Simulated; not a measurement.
# SmAg (Pm-3m): phonons and vibrational spectra

Wanted: phonon frequencies of SmAg (Pm-3m) and what follows from them.

Calculated with an electronic-structure code; DFT PBEsol, scalar-relativistic, plane waves, PAW.

In doubt: a part-filled 4f shell, where there is one, can sit in one of many states (steps 2, 3, 4, 6, 7), so energies may not be the lowest and differences between runs may mislead; derivatives with an open 4f shell can jump between states (steps 2, 3, 4, 6, 7), which bears on forces and vibrations; warnings of the run leave room for a lower electronic state (step 3), so energies may not be the lowest and differences between runs may mislead.

## (1) The starting structure

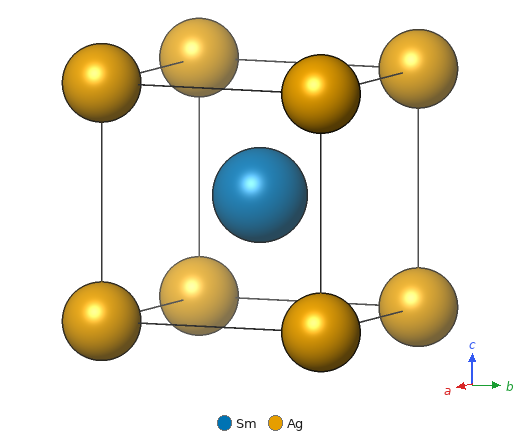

Start, viewed slightly off an axis; samarium blue, silver orange. Some periodic images of atoms are drawn too.

## (2) A magnetic order at the starting cell, 2 atoms

Phonons depend on the magnetic state, so simple orders are compared first, at the starting cell. This run starts ferromagnetic.

input.yaml

```yaml
crystal:
  lattice:
    - [3.673, 0.0, 0.0]
    - [0.0, 3.673, 0.0]
    - [0.0, 0.0, 3.673]
  atoms:
    - { symbol: Sm, position: [0.5, 0.5, 0.5], spin: 5.0 }
    - { symbol: Ag, position: [0.0, 0.0, 0.0] }
kpoints:
  mp_grid: { grid: [8, 8, 8] }
hamiltonian:
  xc: pbesol
scf:
  occupations: { method: gaussian, width: 0.05 }
  max_iter: 100
output:
  forces: true
  stress: true
  eigenvalues: true
  populations: true
magnetization:
  spin_polarized: true
```

Run with:

```console
dft run input.yaml --threads 8 --pin off --max-ram 14336MiB --backend cpu --events-out ev --progress --plain --runs-dir out
```

Numbers of over 12 decimals in the logs are rounded to 6 here.

The log of the run:

```text
[...]
k-point 2 ↑: bands = [... 14 lower, 13.5975, 13.7099, 13.7722, 13.7722, 13.9027, 13.9420, 13.9420, 14.4154, ... 3 higher]
  k-point 34 ↓: bands = [... 14 lower, 13.0807, 13.0807, 15.2250, 17.5953, 17.5953, 17.5953, 17.6593, 17.6593, ... 3 higher]
--- Löwdin populations: 2 sites ---
  site symbol       q [e]    m [muB]
     0     Sm     16.3808     6.0833
     1     Ag     18.5380    -0.0065
  spilling = 0.002321 (of n_electrons = 35.000000)
[key lines of the parts left out:]
SCF converged after 18 iterations
Magnetization: 6.1048 μB (20.5524 up, 14.4476 down)
Free energy (F): -15667.485158 eV
Fermi energy:    13.996415 eV
P = ⅓ Tr σ = 0.8677 GPa (8.677 kbar)
```

The job ended after 1.8 s (8 threads of AMD EPYC 9R45, shared host; peak memory 0.48 GiB).

Numbers from this step:

| Item | Value |
| --- | --- |
| magnetization | 6.105 μB |
| absolute magnetization | 6.114 μB |
| site moments | 5.722, 0.06780 μB |
| pressure | 0.8677 GPa |
| volume per atom | 24.78 Å³ |
| gap on the k-mesh | 0 eV |

The cell carries a net spin moment of 6.10 μB and an absolute one of 6.11 μB.

## (3) A magnetic order at the starting cell, 4 atoms

Phonons depend on the magnetic state, so simple orders are compared first, at the starting cell. This run starts antiferromagnetic, q = (0.5, 0.5, 0.5).

System of this step: SmAg (Pm-3m). It takes space group Pm-3m (No. 221, cubic). Conventional cell: a = 3.673 Å, b = 3.673 Å, c = 3.673 Å, α = 90.00°, β = 90.00°, γ = 90.00°. Nearest to Sm lie 8 Ag at 3.18 Å. Ag has 8 Sm at 3.18 Å nearest. Farther neighbours are not listed.

input.yaml, the sections that differ from step 2:

```yaml
crystal:
  lattice:
    - [3.673, 3.673, 0.0]
    - [3.673, 0.0, 3.673]
    - [3.673, 0.0, -3.673]
  atoms:
    - { symbol: Sm, position: [0.5, 0.25, 0.75], spin: 5.0 }
    - { symbol: Sm, position: [0.5, 0.75, 0.25], spin: -5.0 }
    - { symbol: Ag, position: [0.0, 0.0, 0.0] }
    - { symbol: Ag, position: [0.0, 0.5, 0.5] }
# kpoints, hamiltonian, scf, output, magnetization: as in step 2
```

The log of the run:

```text
Warning: where an SCF of this run starts from atoms to list the orders of its open shells, Sm (site 0, from 0) starts with 5.22 μB on its 4f shell, in the place of the 5.00 μB that the deck gives it: an open f shell starts with all that it can hold by Hund's first rule. To start from spheres of the given moment, type scf.initial_density.shell_occupations: []
[...]
k-point 28 ↓: bands = [... 31 lower, 13.7170, 13.7682, 13.7682, 13.9338, 13.9338, 14.0267, 15.5350, 15.7876, ... 10 higher]
--- Löwdin populations: 4 sites ---
  site symbol       q [e]    m [muB]
     0     Sm     16.3939     5.8458
     1     Sm     16.3940    -5.8459
     2     Ag     18.5214    -0.0000
     3     Ag     18.5214    -0.0000
  spilling = 0.002420 (of n_electrons = 70.000000)
[key lines of the parts left out:]
SCF converged after 20 iterations
Magnetization: -0.0001 μB (35.0000 up, 35.0000 down)
Free energy (F): -31334.898972 eV
Fermi energy:    13.957685 eV
P = ⅓ Tr σ = 0.7712 GPa (7.712 kbar)
```

Run time: 5.2 s. Hardware: 8 threads; peak memory 0.7 GiB.

The cell carries a net spin moment of 0.00 μB and an absolute one of 11.52 μB, so the moments cancel.

## (4) A magnetic order at the starting cell, 4 atoms (run 2)

Phonons depend on the magnetic state, so simple orders are compared first, at the starting cell. This run starts antiferromagnetic, q = (0, 0, 0.5).

input.yaml, the sections that differ from step 3:

```yaml
crystal:
  lattice:
    - [3.673, 0.0, 0.0]
    - [0.0, 3.673, 0.0]
    - [0.0, 0.0, 7.346]
  atoms:
    - { symbol: Sm, position: [0.5, 0.5, 0.25], spin: 5.0 }
    - { symbol: Sm, position: [0.5, 0.5, 0.75], spin: -5.0 }
    - { symbol: Ag, position: [0.0, 0.0, 0.0] }
    - { symbol: Ag, position: [0.0, 0.0, 0.5] }
kpoints:
  mp_grid: { grid: [8, 8, 4] }
# hamiltonian, scf, output, magnetization: as in step 3
```

The log of the run:

```text
[...]
Crystal: 4 atoms, lattice volume = 99.104 Å³
Basis set: ecut = 420 eV, 1921 PW (Γ), exchange–correlation on 50×50×100 points (8 copies of the dense FFT grid, shifted against one another)
Bands: 49, of which v1, the nominal top of the filled ones, is band 35 counted from 1 (34 counted from 0)
[...]
k-point 44 ↓: bands = [... 31 lower, 13.6554, 13.6554, 13.6779, 13.6872, 13.6872, 13.9759, 14.2862, 14.2862, ... 10 higher]
--- Löwdin populations: 4 sites ---
  site symbol       q [e]    m [muB]
     0     Sm     16.3873     5.9784
     1     Sm     16.3873    -5.9784
     2     Ag     18.5309    -0.0000
     3     Ag     18.5309    -0.0000
  spilling = 0.002336 (of n_electrons = 70.000000)
[key lines of the parts left out:]
SCF converged after 19 iterations
Magnetization: -0.0000 μB (35.0000 up, 35.0000 down)
Free energy (F): -31334.970930 eV
Fermi energy:    13.914327 eV
P = ⅓ Tr σ = 0.6206 GPa (6.206 kbar)
```

It took 5.8 s on 8 threads; peak memory 0.79 GiB; 40 s of CPU time.

The cell carries a net spin moment of 0.00 μB and an absolute one of 11.86 μB, so the moments cancel.

## (5) The orders compared

An antiferromagnetic start is carried into the relaxation if it ends more than 3 meV per atom below the ferromagnetic start.

This step gave:

* start carried on: ferromagnetic

Orders, by row:

```csv
starting order,atoms,energy from the first start (meV/atom),largest moment (μB),gap on mesh (eV),net moment of the cell (μB),order kept
ferromagnetic,2,0,5.72,0,6.1,yes
"antiferromagnetic, q = (0.5, 0.5, 0.5)",4,18.9,5.63,0,0,yes
"antiferromagnetic, q = (0, 0, 0.5)",4,-0.9,5.67,0,0,yes
```

The start carried on is the ferromagnetic one.

## (6) Relaxation

Harmonic phonons are second derivatives at a point where the forces vanish, and they are wanted at zero stress, so atoms and cell are relaxed first.

System of this step: SmAg (Pm-3m). The structure is cubic, space group Pm-3m (No. 221). Conventional cell: a = 3.673 Å, b = 3.673 Å, c = 3.673 Å, α = 90.00°, β = 90.00°, γ = 90.00°. Nearest to Sm lie 8 Ag at 3.18 Å. Nearest to Ag lie 8 Sm at 3.18 Å. Farther neighbours are not listed.

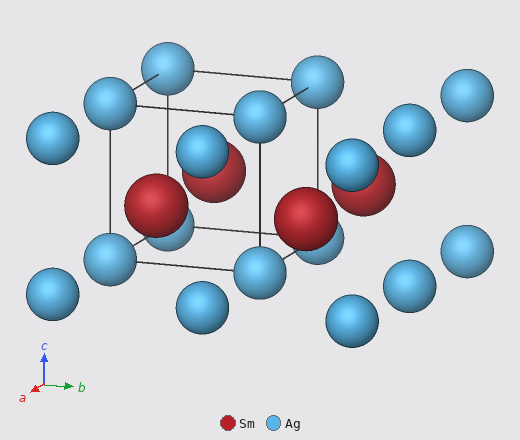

The cell of this step (samarium red, silver blue). 2×2×1 cells are drawn. Some periodic images of atoms are drawn too.

input.yaml, the sections that differ from step 4:

```yaml
crystal:
  lattice:
    - [3.673, 0.0, 0.0]
    - [0.0, 3.673, 0.0]
    - [0.0, 0.0, 3.673]
  atoms:
    - { symbol: Sm, position: [0.5, 0.5, 0.5], spin: 6.35 }
    - { symbol: Ag, position: [0.0, 0.0, 0.0], spin: 0.12 }
kpoints:
  mp_grid: { grid: [12, 12, 12] }
scf:
  occupations: { method: gaussian, width: 0.1 }
relax:
  adjacent_minimum: "off"
  f_tol: 0.005
  max_steps: 80
  cell: { stress_tol: 0.05 }
# hamiltonian, output, magnetization: as in step 4
```

The log of the run:

```text
[...]
Crystal: 2 atoms, lattice volume = 49.552 Å³
Basis set: ecut = 420 eV, 949 PW (Γ), exchange–correlation on 50×50×50 points (8 copies of the dense FFT grid, shifted against one another)
Bands: 25, of which v1, the nominal top of the filled ones, is band 18 counted from 1 (17 counted from 0)
Symmetry: 48 space group operations
[...]
k-points: 84 of 1728
[...]
Starting moments: Σ|m| = 6.47 μB on 2 of 2 sites
[...]
SCF iter   1: F=—  HF=-15671.765382 eV  |F-HF|=—  |Δ(HF+E_count)|=         —  Δρ=1.39e-1 (↑1.39e-1 ↓1.15e-1)  dr2=4.94e1  dr2_m=3.86e-1  M=6.191 μB ∫|m|=6.417 μB  β_m=0.30  ethr=3.10e-3  ⟨swp⟩=4.3  Hψ=14845  notcnv=0
[...]
SCF iter  13: F=-15667.505525 eV  HF=-15667.505526 eV  |F-HF|=4.71e-8  |Δ(HF+E_count)|=   6.47e-8  Δρ=8.85e-6 (↑8.85e-6 ↓1.22e-6)  dr2=4.33e-8  dr2_m=9.21e-9  M=6.163 μB ∫|m|=6.168 μB  ethr=3.84e-11  ⟨swp⟩=6.0  Hψ=17359  notcnv=0
the search or the solves at the SCF's close seem to have found levels that the self-consistency loop had missed (the run counts 1). By its estimate they hold under 1e-12 electrons; where the run keeps them, the occupations were computed again with them
SCF 1 converged in 13 iterations: F = -15667.505525 eV  dr2 = 4.33e-8
[...]
relax step   1: F+E_penalty+E_count = -15667.50552548 eV  Δ(F+E_penalty+E_count) = +0.000e0 eV  max|allowed force component| = 9.151e-29 eV/Å  Δτ_max = 0.0000 Å  P = +0.806 GPa  Ω = 49.552 Å³  (13 SCF iters, dr2 threshold 1.00e-7 eV, accepted)
Crystal: 2 atoms, lattice volume = 50.471 Å³
Basis set: ecut = 420 eV, 1021 PW (Γ), exchange–correlation on 50×50×50 points (8 copies of the dense FFT grid, shifted against one another)
[...]
Starting moments: Σ|m| = 6.47 μB on 2 of 2 sites; this step starts from the density that it was given
[...]
iter 1 solved again at ethr=2.13e-5 eV; its pass at ethr=3.10e-3 eV (dr2=7.47e-3 eV) is discarded
[...]
SCF iter  10: F=-15667.507224 eV  HF=-15667.507224 eV  |F-HF|=6.52e-8  |Δ(HF+E_count)|=   5.93e-9  Δρ=1.13e-5 (↑1.13e-5 ↓9.93e-7)  dr2=6.40e-8  dr2_m=1.52e-8  M=6.177 μB ∫|m|=6.182 μB  ethr=2.99e-12  ⟨swp⟩=1.5  Hψ=12361  notcnv=0
SCF 2 converged in 10 iterations: F = -15667.507224 eV  dr2 = 6.40e-8
relax step   2: F+E_penalty+E_count = -15667.50722401 eV  Δ(F+E_penalty+E_count) = -1.699e-3 eV  max|allowed force component| = 8.875e-30 eV/Å  Δτ_max = 0.0000 Å  P = -0.092 GPa  Ω = 50.471 Å³  energy of the carried Pulay correction = -3.067e-4 eV  (10 SCF iters, dr2 threshold 2.00e-7 eV, accepted)
Crystal: 2 atoms, lattice volume = 50.375 Å³
[...]
SCF iter   8: F=-15667.507284 eV  HF=-15667.507284 eV  |F-HF|=4.42e-10  |Δ(HF+E_count)|=   5.69e-9  Δρ=1.22e-6 (↑1.22e-6 ↓3.66e-7)  dr2=7.60e-10  dr2_m=1.55e-10  M=6.176 μB ∫|m|=6.181 μB  ethr=2.30e-11  ⟨swp⟩=2.5  Hψ=13776  notcnv=0
SCF 3 converged in 8 iterations: F = -15667.507284 eV  dr2 = 7.60e-10
relax step   3: F+E_penalty+E_count = -15667.50728393 eV  Δ(F+E_penalty+E_count) = -5.992e-5 eV  max|allowed force component| = 1.348e-30 eV/Å  Δτ_max = 0.0000 Å  P = -0.002 GPa  Ω = 50.375 Å³  energy of the carried Pulay correction = -2.749e-4 eV  (8 SCF iters, dr2 threshold 2.13e-8 eV, accepted)
[...]
SCF iter   9: F=-15667.507556 eV  HF=-15667.507556 eV  |F-HF|=3.64e-12  |Δ(HF+E_count)|=  7.28e-12  Δρ=1.45e-7 (↑1.45e-7 ↓1.96e-8)  dr2=1.17e-11  dr2_m=2.44e-12  M=6.176 μB ∫|m|=6.181 μB  ethr=1.00e-12  ⟨swp⟩=4.0  Hψ=15996  notcnv=0
SCF 4 converged in 9 iterations: F = -15667.507556 eV  dr2 = 1.17e-11
relax step   4: F+E_penalty+E_count = -15667.50755586 eV  Δ(F+E_penalty+E_count) = -2.719e-4 eV  max|allowed force component| = 4.963e-30 eV/Å  Δτ_max = 0.0000 Å  P = -0.004 GPa  Ω = 50.375 Å³  stress off target by 3.82e-3 GPa  SCF on the basis re-selected at this cell (its energy is not comparable with the rows above)  (9 SCF iters)
basis re-selected at this cell: Δ(F+E_penalty+E_count) = -2.719e-4 eV, ΔP = -0.002 GPa vs the last step (what re-selecting the basis moved, of the pressure what is left beyond the Pulay correction that the steps carried, after the strain that the cell walked since its last selection, with what the two solves' SCF thresholds leave and, on support functions, any second-order correction that the steps lacked; it is no m [...]
SCF converged after 9 iterations
Magnetization: 6.1758 μB (20.5879 up, 14.4121 down)
Absolute magnetization: 6.1842 μB (∫|ρ↑−ρ↓|, with the PAW one-centre terms)
[...]
Per-site moments (μB) at R_I (Å): [(5.749919, 1.319350), (0.082468, 1.319350)]
Free energy (F): -15667.507556 eV
[...]
Internal energy: -15667.458629 eV  (E = F + TS)
E sigma→0 (E₀):  -15667.483092 eV
Entropy (-TS):   -0.048927 eV (-24.464 meV/atom)
Fermi energy:    13.755574 eV
[...]
--- Stress (GPa, compression-positive) ---
       -0.003825       0.000000      -0.000000
        0.000000      -0.003825       0.000000
       -0.000000       0.000000      -0.003825
  P = ⅓ Tr σ = -0.0038 GPa (-0.038 kbar)
--- Band table (eV; the first three rows and the last of 168) ---
  k-point 0 ↑: bands = [... 14 lower, 13.4475, 13.4750, 13.4750, 13.4750, 13.6532, 13.6532, 13.6532, 14.4209, ... 3 higher]
  k-point 1 ↑: bands = [... 14 lower, 13.4505, 13.4592, 13.4812, 13.4812, 13.6535, 13.6588, 13.6588, 14.4017, ... 3 higher]
  k-point 2 ↑: bands = [... 14 lower, 13.4204, 13.4587, 13.4995, 13.4995, 13.6545, 13.6740, 13.6740, 14.3474, ... 3 higher]
  k-point 83 ↓: bands = [... 14 lower, 12.8686, 12.8686, 14.9437, 17.3624, 17.3624, 17.3624, 17.4205, 17.4205, ... 3 higher]
--- Relaxed structure (3 steps of the walk, 3 accepted, 1 SCFs on fresh bases) ---
  F+E_penalty+E_count = -15667.50755586 eV   max|allowed force component| = 4.963e-30 eV/Å   (the final SCF, on the basis selected at the relaxed cell)
  cell:  # Å, volume = 50.3751 Å³
    - [3.693222, 0, 0]
    - [0, 3.693222, 0.0]
    - [0, 0.0, 3.693222]
  atoms:
    - { symbol: Sm, position: [0.5, 0.5, 0.5] }
    - { symbol: Ag, position: [0, 0, 0] }
--- Löwdin populations: 2 sites ---
  site symbol       q [e]    m [muB]
     0     Sm     16.3706     6.1401
     1     Ag     18.5448     0.0048
  spilling = 0.002416 (of n_electrons = 35.000000)
```

The job ended after 4.7 s (8 threads; peak memory 0.63 GiB).

The steps of the relaxation:

```csv
step,energy less that of the first step (eV),largest force component (eV/Å),pressure (GPa),volume (Å³)
1,0.0000,0.0000,0.81,49.55
2,-0.0017,0.0000,-0.09,50.47
3,-0.0018,0.0000,0.00,50.38
4*,-0.0020,0.0000,0.00,50.38
```

Relaxation steps marked * repeat the geometry before them on a plane-wave basis chosen anew for their cell, so energy and pressure can jump there.

The run keeps the 48 symmetry operations that it works with, so distortions that break them were not tested.

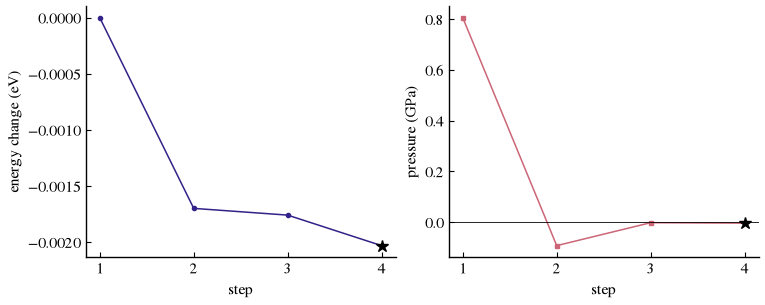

Energy and pressure along the relaxation. Stars mark steps on a basis chosen anew.

```csv
"conventional cell, symmetrised",before,after,change
a (Å),3.673,3.693,+0.6 %
b (Å),3.673,3.693,+0.6 %
c (Å),3.673,3.693,+0.6 %
volume (Å³/atom),24.78,25.19,+1.7 %
```

The relaxed structure:

```xyz
2
Lattice="3.6932 0.0000 0.0000 0.0000 3.6932 0.0000 0.0000 0.0000 3.6932" Properties=species:S:1:pos:R:3 pbc="T T T"
Sm    1.8466    1.8466    1.8466
Ag    0.0000    0.0000    0.0000
```

This step gave:

- magnetization: 6.176 μB
- absolute magnetization: 6.184 μB
- site moments: 5.750, 0.08247 μB
- pressure: -0.003825 GPa
- volume per atom: 25.19 Å³

In this step the volume went from 24.78 to 25.19 Å³/atom.

## (7) Tight relaxation

Phonons need a cell at rest on their own settings, so the relaxation is repeated with tight tolerances on forces and stress on the k mesh and occupations of the first response run.

input.yaml, the sections that differ from step 6:

```yaml
crystal:
  lattice:
    - [3.6932219114, 0.0, 0.0]
    - [0.0, 3.6932219114, 0.0]
    - [0.0, 0.0, 3.6932219114]
  atoms:
    - { symbol: Sm, position: [0.5, 0.5, 0.5], spin: 6.32 }
    - { symbol: Ag, position: [0.0, 0.0, 0.0] }
scf:
  occupations: { method: gaussian, width: 0.15 }
relax:
  adjacent_minimum: "off"
  f_tol: 0.001
  max_steps: 60
  cell: { stress_tol: 0.01 }
# kpoints, hamiltonian, output, magnetization: as in step 6
```

The log of the run:

```text
[...]
Crystal: 2 atoms, lattice volume = 50.375 Å³
Basis set: ecut = 420 eV, 1021 PW (Γ), exchange–correlation on 50×50×50 points (8 copies of the dense FFT grid, shifted against one another)
Bands: 25, of which v1, the nominal top of the filled ones, is band 18 counted from 1 (17 counted from 0)
Symmetry: 48 space group operations
[...]
cell:  # Å, volume = 50.4487 Å³
    - [3.695018, 0, 0]
    - [0, 3.695018, 0]
    - [0, 0, 3.695018]
  atoms:
    - { symbol: Sm, position: [0.500000, 0.500000, 0.500000] }
    - { symbol: Ag, position: [0, 0, 0] }
--- Löwdin populations: 2 sites ---
  site symbol       q [e]    m [muB]
     0     Sm     16.3698     6.1217
     1     Ag     18.5454     0.0021
  spilling = 0.002422 (of n_electrons = 35.000000)
[key lines of the parts left out:]
SCF converged after 9 iterations
Magnetization: 6.1531 μB (20.5766 up, 14.4234 down)
Free energy (F): -15667.536797 eV
Fermi energy:    13.726581 eV
P = ⅓ Tr σ = -0.0055 GPa (-0.055 kbar)
```

Wall time 3.7 s (8 threads); peak memory 0.62 GiB; 23 s of CPU time.

Little changed from the start: no atom moved by 0.005 Å and no cell edge by 0.1 %.

This step gave:

```
magnetization          : 6.153 μB
absolute magnetization : 6.162 μB
site moments           : 5.743, 0.07730 μB
pressure               : -0.005456 GPa
volume per atom        : 25.22 Å³
```

The forces vanish by symmetry and the pressure is -0.005 GPa, within the tolerances set. The cell now holds 25.22 Å³/atom.

[end of part 1 of 2]

[Logs are printed without paths, hosts, clocks, repeated set-up lines and the standing remarks that a program may print on its own settings, such as how far it seeks lower states.]

[Hosts, paths, dates, database ids (printed as entryN), source tags and the programs' standing remarks are cut or masked in the printed files.]
